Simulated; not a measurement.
# ScF₃: how pressure changes the gap

ScF₃, cubic, space group Pm3̄m (No. 221); a = 3.973 Å. The cell was relaxed at a row of set volumes; bands by the unnamed code with LDA.

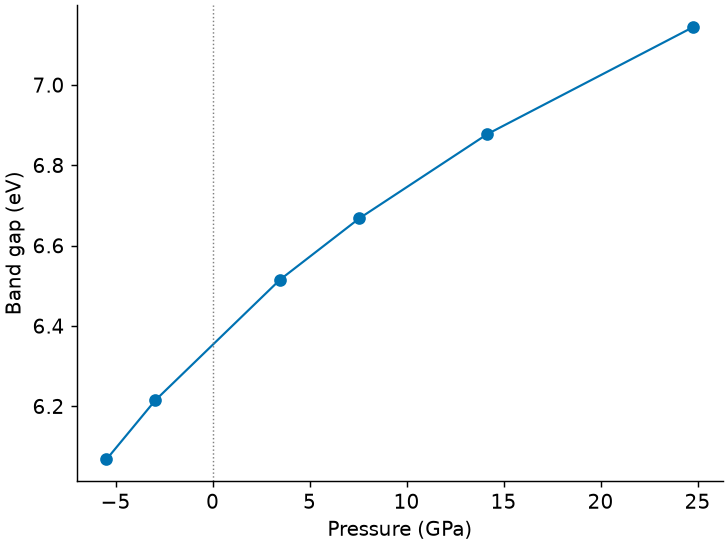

Near zero pressure the gap widens by about 47 meV/GPa. At 24.8 GPa it has come to 7.14 eV. The curve flattens towards high pressure. Negative pressure stands for a crystal that is stretched. The gap itself is probably too small, as LDA gaps mostly are.

Unless a measurement is named, the values are calculated.

Measured cost of this study's runs, whether or not they are used above (unnamed code, LDA, ScF3, 4 atoms, cutoff 420 eV), all on 4 threads of Arm Neoverse V2, shared host:

| run | k-mesh | dense mesh | runs | wall time |
| --- | --- | --- | --- | --- |
| SCF | 4×4×4 | – | 1 | 0.36 s |
| cell relaxation | 6×6×6 | – | 2 | 1.2 to 2.6 s each |
| SCF | 6×6×6 | – | 6 | 0.41 to 0.52 s each |
| SCF, dense-mesh levels and bands, from a saved state | 6×6×6 | 10×10×10 | 3 | 1.3 to 1.4 s each |
| SCF and states at listed k-points, from a saved state | 6×6×6 | – | 10 | 0.63 to 1.9 s each |
| SCF, dense-mesh levels and bands, from a saved state | 6×6×6 | 12×12×12 | 3 | 1.4 to 1.5 s each |
